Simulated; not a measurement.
**How NaF (Villiaumite, Fm-3m) expands on warming**

Wanted: α(T), C_P(T) and B(T) of NaF (Villiaumite) in the quasi-harmonic approximation.

Experimental results on record:
- volume expansion coefficient 95.1 1e-6/K and heat capacity C_P per formula unit 46.9 J/mol/K near room temperature (given in “High-Throughput Prediction of Finite-Temperature Properties using the Quasi-Harmonic Approximation”, 2016, arXiv:1603.06924)
- volume expansion coefficient 102.6 1e-6/K near room temperature (given in “Descriptors for thermal expansion in solids”, 2017, arXiv:1701.03966)

Calculated with an electronic-structure code; DFT PBEsol, scalar-relativistic, plane waves, PAW.

### 1. Starting point

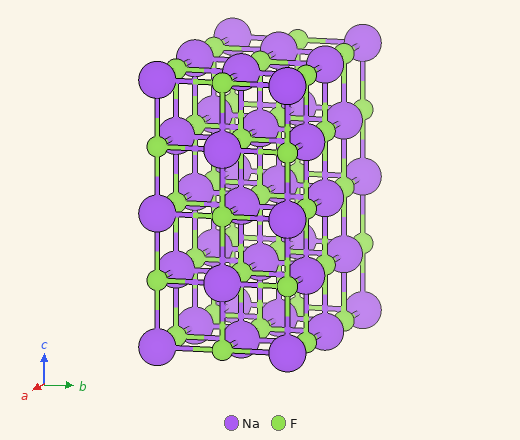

The cell as given, slightly off an axis (sodium purple, fluorine green). 2×1×2 cells are drawn. This picture shows the conventional cell, with its axes. Some periodic images of atoms are drawn too.

### 2. A first coarse run

Before spending time, one coarse run tells the gap and the pressure of the starting cell.

input.yaml reads:

```yaml
crystal:
  lattice:
    - [0.0, 2.32, 2.32]
    - [2.32, 0.0, 2.32]
    - [2.32, 2.32, 0.0]
  atoms:
    - { symbol: Na, position: [0.0, 0.0, 0.0] }
    - { symbol: F, position: [0.5, 0.5, 0.5] }
kpoints:
  mp_grid: { grid: [6, 6, 6] }
hamiltonian:
  xc: pbesol
scf:
  occupations: { method: gaussian, width: 0.1 }
  lower_state_search: "off"
output:
  forces: true
  stress: true
  eigenvalues: true
```

Launch:

```sh
$ dft run input.yaml --threads 8 --pin off --max-ram 16384MiB --backend cpu --events-out ev --progress --plain --runs-dir out
```

Numbers of over 12 decimals in the logs are rounded to 6 here.

The program printed:

```text
Engine: dft, aarch64-unknown-linux-gnu
Pseudopotentials: kind: paw
Pseudopotential: Na, paw, valence charge 9, recommended cutoff 420 eV (normal), Na.paw
Pseudopotential: F, paw, valence charge 7, recommended cutoff 420 eV (normal), F.paw
Functional definition: PBEsol
  exchange = pbesol_x
  correlation = pbesol_c
Crystal: 2 atoms, lattice volume = 24.974 Å³
Basis set: ecut = 420 eV, 531 PW (Γ), exchange–correlation on 48×48×48 points (8 copies of the dense FFT grid, shifted against one another)
Bands: 12, of which v1, the nominal top of the filled ones, is band 8 counted from 1 (7 counted from 0)
Symmetry: 48 space group operations
Space group: Fm-3m (ITA 225), of the structure as read, at distance tolerance 2.9e-5 Å
k-points: 16 of 216
Non-local potential: Na, projectors of the file, l = 0: 3, l = 1: 2, l = 2: 1
Non-local potential: F, projectors of the file, l = 0: 2, l = 1: 2, l = 2: 1
PAW form: soft (Blöchl's): semilocal exchange-correlation on the pseudo side does not see the compensation charge
PAW frozen core: Na, regenerated for the run's functional, and the local potential with it (the file was generated under x = pbe(κ = 0.804, μ = 0.219515), c = pbe(β = 0.066725))
PAW frozen core: F, regenerated for the run's functional, and the local potential with it (the file was generated under x = pbe(κ = 0.804, μ = 0.219515), c = pbe(β = 0.066725))
PAW one-centre angular grid: Na, 110 points (default); XC on 64 Gauss nodes
PAW one-centre angular grid: F, 110 points (default); XC on 64 Gauss nodes
Initial density: superposition of atomic densities (neutral atoms: chi_scale 0, normalization atom), corrected by the library's trained network
Initial wavefunctions: pseudopotential atomic-orbital guess
Functional: x = pbesol(κ = 0.804, μ = 0.123457), c = pbesol(β = 0.046)
SCF iter   1: F=—  HF=-2278.929441 eV  |F-HF|=—  |Δ(HF+E_count)|=         —  Δρ=1.16e-2  dr2=2.03e-2  ethr=1.77e-3  ⟨swp⟩=5.0  Hψ=1041  notcnv=0
preconditioner: auto → none  [insulator: Δε(μ)=6.003 eV  Ē_g=26.064 eV  σ=0.100 eV  W_gap=1.00  n_scr=8 (ndim 8)  ℏωp=27.8 eV  f_vac=0.108  D(μ)=0.00/eV (n_scr^D=0)  ε∞_Penn≈2.1]
SCF iter   2: F=—  HF=-2278.923249 eV  |F-HF|=—  |Δ(HF+E_count)|=   6.19e-3  Δρ=5.09e-3  dr2=3.60e-3  ethr=1.27e-4  ⟨swp⟩=2.0  Hψ=430  notcnv=0
SCF iter   3: F=—  HF=-2278.922148 eV  |F-HF|=—  |Δ(HF+E_count)|=   1.10e-3  Δρ=4.67e-4  dr2=3.42e-5  ethr=2.25e-5  ⟨swp⟩=2.0  Hψ=240  notcnv=0
SCF iter   4: F=—  HF=-2278.922166 eV  |F-HF|=—  |Δ(HF+E_count)|=   1.90e-5  Δρ=1.05e-4  dr2=6.29e-7  ethr=2.14e-7  ⟨swp⟩=2.0  Hψ=320  notcnv=0
SCF iter   5: F=—  HF=-2278.922170 eV  |F-HF|=—  |Δ(HF+E_count)|=   3.03e-6  Δρ=4.77e-5  dr2=3.80e-7  ethr=3.93e-9  ⟨swp⟩=2.0  Hψ=302  notcnv=0
SCF iter   6: F=-2278.922169 eV  HF=-2278.922169 eV  |F-HF|=3.85e-9  |Δ(HF+E_count)|=   8.55e-8  Δρ=6.31e-6  dr2=6.44e-9  ethr=6.25e-10  ⟨swp⟩=3.0  Hψ=664  notcnv=0
SCF 1 converged in 6 iterations: F = -2278.922169 eV  dr2 = 6.44e-9
  greatest PAW one-centre occupation: 0.999 electrons in one spin orbital (limit 2), on the Na atom at site 0 (counted from 0), in its partial waves of l = 0
SCF converged after 6 iterations
Free energy (F): -2278.922169 eV
Harris-Foulkes:  -2278.922169 eV  (|F-HF|=3.85e-9)
Internal energy: -2278.922169 eV  (E = F + TS)
E sigma→0 (E₀):  -2278.922169 eV
Fermi energy:    3.980171 eV
--- Per-component energies (eV) ---
  E_band       = -233.585060
  E_kinetic    = 328.395921
  E_local      = -1693.662176  (includes V_loc(G=0)·N_el)
  E_nonlocal   = 189.809952
  E_hartree    = 599.426501
  E_xc         = -118.070136
  E_vxc        = -152.421676  (∫ρ·V_xc dr)
  E_paw        = -447.010448  (= ΣΔE_a)
  E_vpaw       = -104.564954  (= ΣTr[D̂ρ^β])
  E_aug_tail   = 0.001981  (compensation charges beyond the density's cutoff)
  E_ewald      = -1137.910901
  E_core_change = 0.097136  (= ΣΔE_core)
  E_smearing   = -0.000000  (= −TS)
  E_closure    = -0.000000  (closes the sum)
  Σ components = -2278.922169   (vs F -2278.922169, Δ=0.00e0)
--- Forces (eV/Å), atoms counted from 1 ---
  atom   1  Na    -0.00000000    -0.00000000    -0.00000000
  atom   2  F      0.00000000    -0.00000000     0.00000000
  max |Σ_I F_I| component: 2.95e-29 eV/Å
--- Stress (GPa, compression-positive) ---
       -0.338208       0.000000       0.000000
        0.000000      -0.338208       0.000000
        0.000000      -0.000000      -0.338208
  P = ⅓ Tr σ = -0.3382 GPa (-3.382 kbar)
--- Band table (eV; the first three rows and the last of 16) ---
  k-point 0: bands = [... 4 lower, -17.8846, 0.8984, 0.8984, 0.8984, 7.0601, 19.7041, 19.7041, 19.7041]
  k-point 1: bands = [... 4 lower, -17.5750, 0.4075, 0.8338, 0.8338, 7.9882, 17.1931, 20.1061, 20.1061]
  k-point 2: bands = [... 4 lower, -17.2533, -0.3726, 0.7066, 0.7066, 9.9622, 14.6948, 20.7377, 20.7377]
  k-point 15: bands = [... 4 lower, -17.4995, -0.1956, 0.2434, 0.3652, 13.8819, 13.9465, 15.3895, 18.4807]
```

The job ended after 0.22 s (8 threads of Arm Neoverse V2, shared host; peak memory 0.25 GiB).

A gap read on the k-mesh alone can miss the band edges.

Numbers from this step:

* pressure: -0.3382 GPa
* gap on the k-mesh: 6.162 eV
* volume per atom: 12.49 Å³/atom

The start is under -0.34 GPa at this level and looks like an insulator or semiconductor on this mesh.

### 3. Relaxation

Phonons are second derivatives about a minimum, so cell and atoms are relaxed first, inside the symmetry of the start.

input.yaml, the sections that differ from step 2:

```yaml
kpoints:
  mp_grid: { grid: [8, 8, 8] }
scf:
  occupations: { method: gaussian, width: 0.02 }
  lower_state_search: "off"
output:
  forces: true
  stress: true
  eigenvalues: true
  write_density: true
  write_potential: true
  elf: true
  volumetric_format: npy
relax:
  adjacent_minimum: "off"
  f_tol: 0.005
  max_steps: 80
  cell: { stress_tol: 0.05 }
# crystal, hamiltonian: as in step 2
```

The program printed:

```text
[...]
Crystal: 2 atoms, lattice volume = 24.974 Å³
Basis set: ecut = 420 eV, 531 PW (Γ), exchange–correlation on 48×48×48 points (8 copies of the dense FFT grid, shifted against one another)
Bands: 12, of which v1, the nominal top of the filled ones, is band 8 counted from 1 (7 counted from 0)
Symmetry: 48 space group operations
[...]
k-points: 29 of 512
[...]
SCF iter   1: F=—  HF=-2278.929262 eV  |F-HF|=—  |Δ(HF+E_count)|=         —  Δρ=1.15e-2  dr2=2.02e-2  ethr=1.77e-3  ⟨swp⟩=5.9  Hψ=1940  notcnv=0
[...]
SCF iter   6: F=-2278.921976 eV  HF=-2278.921976 eV  |F-HF|=5.30e-9  |Δ(HF+E_count)|=   8.28e-8  Δρ=6.99e-6  dr2=8.22e-9  ethr=6.25e-10  ⟨swp⟩=5.0  Hψ=1871  notcnv=0
SCF 1 converged in 6 iterations: F = -2278.921976 eV  dr2 = 8.22e-9
[...]
relax step   1: F+E_penalty+E_count = -2278.92197618 eV  Δ(F+E_penalty+E_count) = +0.000e0 eV  max|allowed force component| = 1.913e-29 eV/Å  Δτ_max = 0.0000 Å  P = -0.340 GPa  Ω = 24.974 Å³  (6 SCF iters, dr2 threshold 1.00e-7 eV, accepted)
Crystal: 2 atoms, lattice volume = 24.913 Å³
[...]
iter 1 solved again at ethr=7.63e-8 eV; its pass at ethr=3.10e-3 eV (dr2=1.22e-5 eV) is discarded
[...]
SCF iter   4: F=-2278.922280 eV  HF=-2278.922280 eV  |F-HF|=4.66e-9  |Δ(HF+E_count)|=   7.84e-8  Δρ=1.61e-5  dr2=3.38e-8  ethr=1.25e-9  ⟨swp⟩=7.9  Hψ=2216  notcnv=0
SCF 2 converged in 4 iterations: F = -2278.922280 eV  dr2 = 3.38e-8
relax step   2: F+E_penalty+E_count = -2278.92227978 eV  Δ(F+E_penalty+E_count) = -3.036e-4 eV  max|allowed force component| = 9.351e-30 eV/Å  Δτ_max = 0.0000 Å  P = -0.208 GPa  Ω = 24.913 Å³  energy of the carried Pulay correction = +1.983e-4 eV  (4 SCF iters, dr2 threshold 2.00e-7 eV, accepted)
Crystal: 2 atoms, lattice volume = 24.816 Å³
[...]
SCF iter   4: F=-2278.922653 eV  HF=-2278.922653 eV  |F-HF|=1.27e-8  |Δ(HF+E_count)|=   1.59e-7  Δρ=2.77e-5  dr2=1.06e-7  ethr=6.77e-10  ⟨swp⟩=5.9  Hψ=1818  notcnv=0
SCF 3 converged in 4 iterations: F = -2278.922653 eV  dr2 = 1.06e-7
relax step   3: F+E_penalty+E_count = -2278.92265323 eV  Δ(F+E_penalty+E_count) = -3.734e-4 eV  max|allowed force component| = 1.053e-29 eV/Å  Δτ_max = 0.0000 Å  P = +0.002 GPa  Ω = 24.816 Å³  energy of the carried Pulay correction = +5.099e-4 eV  (4 SCF iters, dr2 threshold 1.08e-7 eV, accepted)
[...]
SCF iter   1: F=—  HF=-2278.922363 eV  |F-HF|=—  |Δ(HF+E_count)|=         —  Δρ=2.75e-5  dr2=8.76e-8  ethr=4.07e-7  ⟨swp⟩=2.7  Hψ=2817  notcnv=0
eigensolver tolerance schedule: the retry pair's looser diagonalisation over-reported the residual by 741.74 of it (diagonalisation noise at 0.11 of the residual, at the tolerance the schedule requests for it); recorded, not acted on — ethr = c·dr2/N_el stays at c = 1.0e-1
[...]
SCF iter   2: F=—  HF=-2278.922375 eV  |F-HF|=—  |Δ(HF+E_count)|=   1.22e-5  Δρ=1.47e-5  dr2=2.52e-8  ethr=5.47e-10  ⟨swp⟩=2.0  Hψ=580  notcnv=0
[...]
SCF iter   6: F=-2278.922375 eV  HF=-2278.922375 eV  |F-HF|=1.27e-11  |Δ(HF+E_count)|=  2.23e-11  Δρ=3.76e-7  dr2=1.81e-11  ethr=1.00e-12  ⟨swp⟩=3.7  Hψ=1475  notcnv=0
SCF 4 converged in 6 iterations: F = -2278.922375 eV  dr2 = 1.81e-11
relax step   4: F+E_penalty+E_count = -2278.92237499 eV  Δ(F+E_penalty+E_count) = +2.782e-4 eV  max|allowed force component| = 8.562e-30 eV/Å  Δτ_max = 0.0000 Å  P = -0.036 GPa  Ω = 24.816 Å³  stress off target by 3.60e-2 GPa  SCF on the basis re-selected at this cell (its energy is not comparable with the rows above)  (6 SCF iters)
basis re-selected at this cell: Δ(F+E_penalty+E_count) = +2.782e-4 eV, ΔP = -0.038 GPa vs the last step (what re-selecting the basis moved, of the pressure what is left beyond the Pulay correction that the steps carried, after the strain that the cell walked since its last selection, with what the two solves' SCF thresholds leave and, on support functions, any second-order correction that the steps lacked; it is no m [...]
SCF converged after 6 iterations
Free energy (F): -2278.922375 eV
[...]
Internal energy: -2278.922375 eV  (E = F + TS)
E sigma→0 (E₀):  -2278.922375 eV
Fermi energy:    4.042256 eV
[...]
--- Stress (GPa, compression-positive) ---
       -0.036042      -0.000000      -0.000000
       -0.000000      -0.036042       0.000000
       -0.000000       0.000000      -0.036042
  P = ⅓ Tr σ = -0.0360 GPa (-0.360 kbar)
--- Band table (eV; the first three rows and the last of 29) ---
  k-point 0: bands = [... 4 lower, -17.8193, 0.9449, 0.9449, 0.9449, 7.1396, 19.7947, 19.7947, 19.7947]
  k-point 1: bands = [... 4 lower, -17.6106, 0.6434, 0.9065, 0.9065, 7.6894, 18.0231, 20.0355, 20.0355]
  k-point 2: bands = [... 4 lower, -17.3360, 0.0320, 0.8148, 0.8148, 9.0091, 15.9338, 20.5707, 20.5707]
  k-point 28: bands = [... 4 lower, -17.3737, 0.0550, 0.0550, 0.3650, 14.0004, 14.0004, 16.1243, 17.7526]
--- Relaxed structure (3 steps of the walk, 3 accepted, 1 SCFs on fresh bases) ---
  F+E_penalty+E_count = -2278.92237499 eV   max|allowed force component| = 8.562e-30 eV/Å   (the final SCF, on the basis selected at the relaxed cell)
  cell:  # Å, volume = 24.8165 Å³
    - [0, 2.315101, 2.315101]
    - [2.315101, 0, 2.315101]
    - [2.315101, 2.315101, 0]
  atoms:
    - { symbol: Na, position: [0, 0, 0] }
    - { symbol: F, position: [0.5, 0.5, 0.5] }
```

It took 0.78 s on 8 threads; peak memory 0.29 GiB.

The steps of the relaxation:

```
step  energy less that of the first step (eV)  largest force component (eV/Å)  pressure (GPa)  volume (Å³)
   1                                   0.0000                          0.0000           -0.34        24.97
   2                                  -0.0003                          0.0000           -0.21        24.91
   3                                  -0.0007                          0.0000            0.00        24.82
  4*                                  -0.0004                          0.0000           -0.04        24.82
```

Relaxation steps marked * repeat the geometry before them on a plane-wave basis chosen anew for their cell, so energy and pressure can jump there.

The run keeps the 48 symmetry operations that it works with, so distortions that break them were not tested.

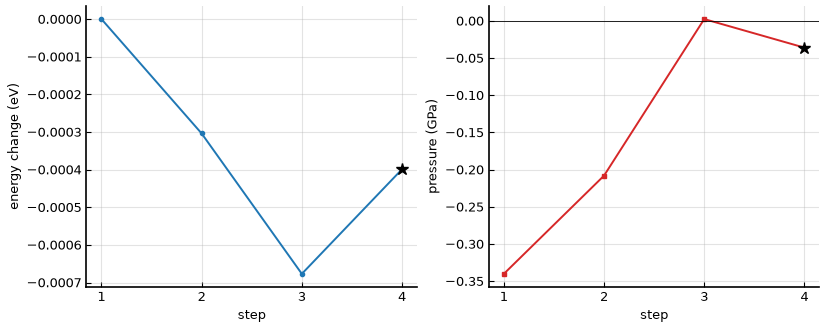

Energy and pressure along the relaxation. Stars mark steps on a basis chosen anew.

```
conventional cell, symmetrised  before  after  change
                         a (Å)   4.640  4.630  -0.2 %
                         b (Å)   4.640  4.630  -0.2 %
                         c (Å)   4.640  4.630  -0.2 %
              volume (Å³/atom)   12.49  12.41  -0.6 %
```

The relaxed structure:

```
Na F
1.0
     0.00000    2.31510    2.31510
     2.31510    0.00000    2.31510
     2.31510    2.31510    0.00000
Na F
1 1
Direct
  0.00000 0.00000 0.00000
  0.50000 0.50000 0.50000
```

Numbers from this step:

- pressure: -0.03604 GPa
- gap on the k-mesh: 6.195 eV
- volume per atom: 12.41 Å³/atom

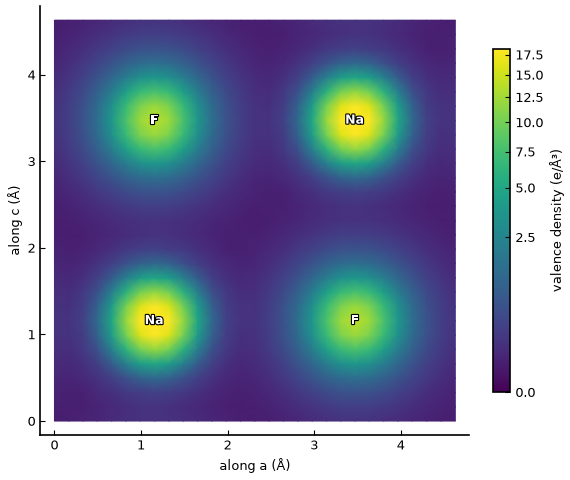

Valence density in the ac plane of the conventional cell at fractional y = 0.000, with atoms of Na and F within 0.2 Å of it. It is the smooth field of the valence electrons, not physical close to the nuclei. The map starts off the cell's origin, so that atoms lie inside it. The colour scale is stretched toward low values.

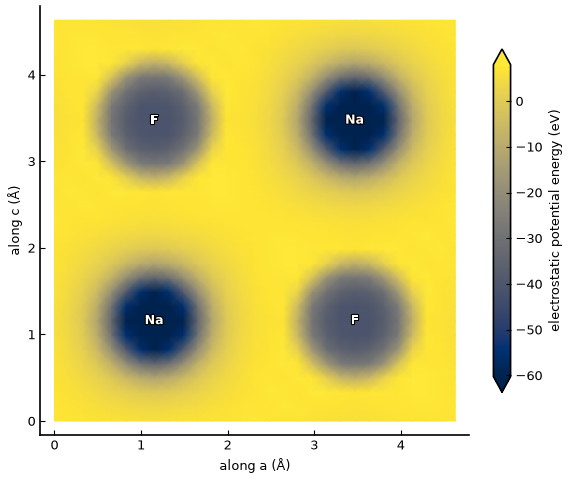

Electrostatic potential energy in the ac plane of the conventional cell at fractional y = 0.000, with atoms of Na and F within 0.2 Å of it. With pseudopotentials it is smooth inside the atoms' cores, unlike the true potential. The map starts off the cell's origin, so that atoms lie inside it.

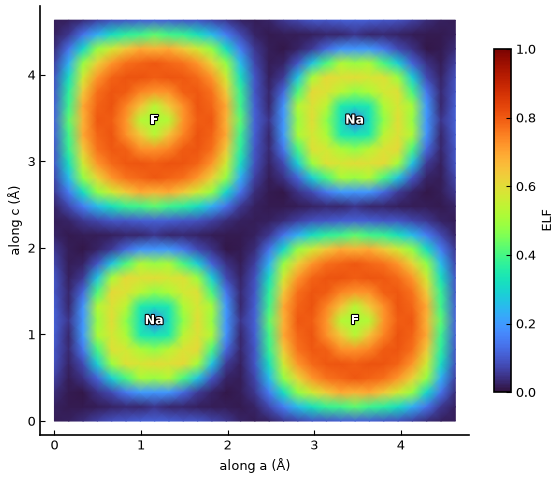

ELF in the ac plane of the conventional cell at fractional y = 0.000, with atoms of Na and F within 0.2 Å of it. It is the smooth field of the valence electrons, not physical close to the nuclei. The map starts off the cell's origin, so that atoms lie inside it.

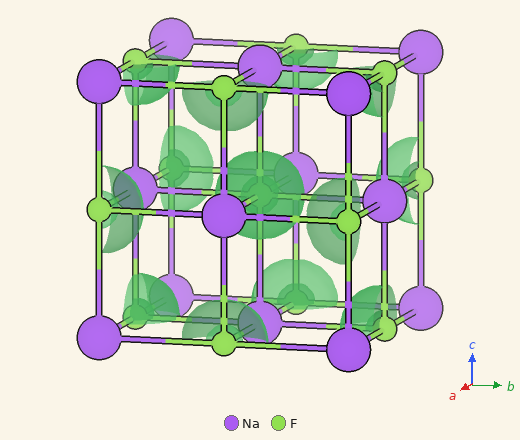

Surface of ELF = 0.73.

The cell shrank by 0.6 % in volume.

(Part 1 of 5 ends here.)

[Logs are printed without paths, hosts, clocks, repeated set-up lines and the standing remarks that a program may print on its own settings, such as how far it seeks lower states.]

[Hosts, paths, dates, database ids (printed as entryN), source tags and the programs' standing remarks are cut or masked in the printed files.]

[A step with changed settings may run another functional than the one named; its input shows which.]
